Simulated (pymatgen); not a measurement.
# MnO₂: X-ray and neutron lines compared

MnO₂ in the orthorhombic space group Pnma; a = 9.264 Å, b = 2.859 Å and c = 4.513 Å. The two patterns below are simulations from the same structure, for Cu Kα radiation (1.5418 Å) and neutrons of 1.5402 Å (without magnetic scattering). The axis d doesn’t depend on the wavelength, so lines of the same planes stand at the same place.

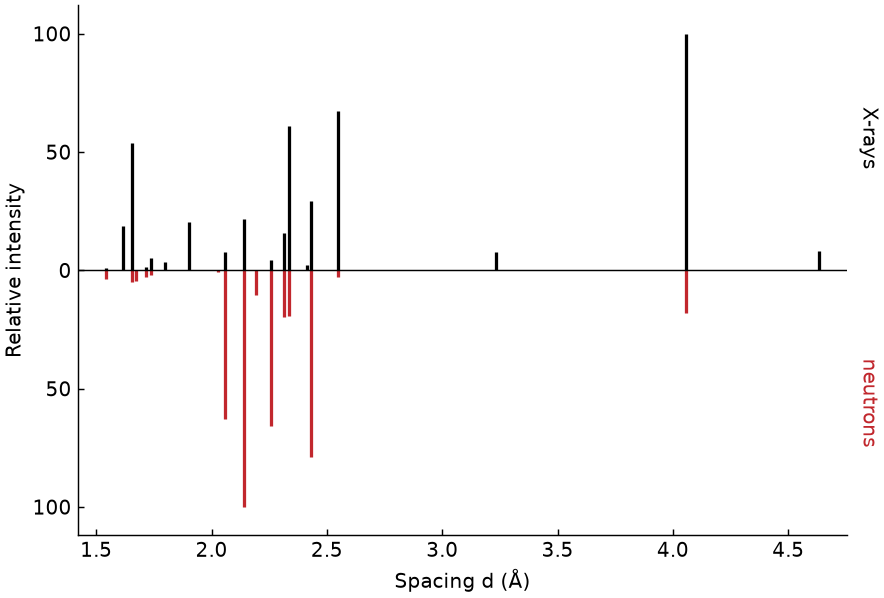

In the range that both cover, (101) (d = 4.057 Å) is the strongest line with X-rays and (211) (d = 2.142 Å) with neutrons. (211) goes from 22 % with X-rays to 100 % with neutrons. (101) goes from 100 % with X-rays to 18 % with neutrons. X-rays scatter from electrons, so Mn with 25 of them outweighs O with 8, and the atoms' scattering falls off towards small d. Neutrons scatter from nuclei, without such a fall-off, and with scattering lengths that have nothing to do with the number of electrons: −3.7 fm for Mn and 5.8 fm for O. The negative sign of Mn means a phase opposite to that of the other nuclei. The X-ray pattern was computed with the atoms at rest, the neutron pattern with a B factor of 0.4 Å². Both patterns are scaled to their strongest line in the range shown, and some weak lines are left out.

What the underlying runs cost (pymatgen, MnO2), all on 1 thread of Arm Neoverse N1, shared host:

| run | wall time |
| --- | --- |
| X-ray powder pattern | 2.1 s |
| neutron powder pattern | 2.1 s |
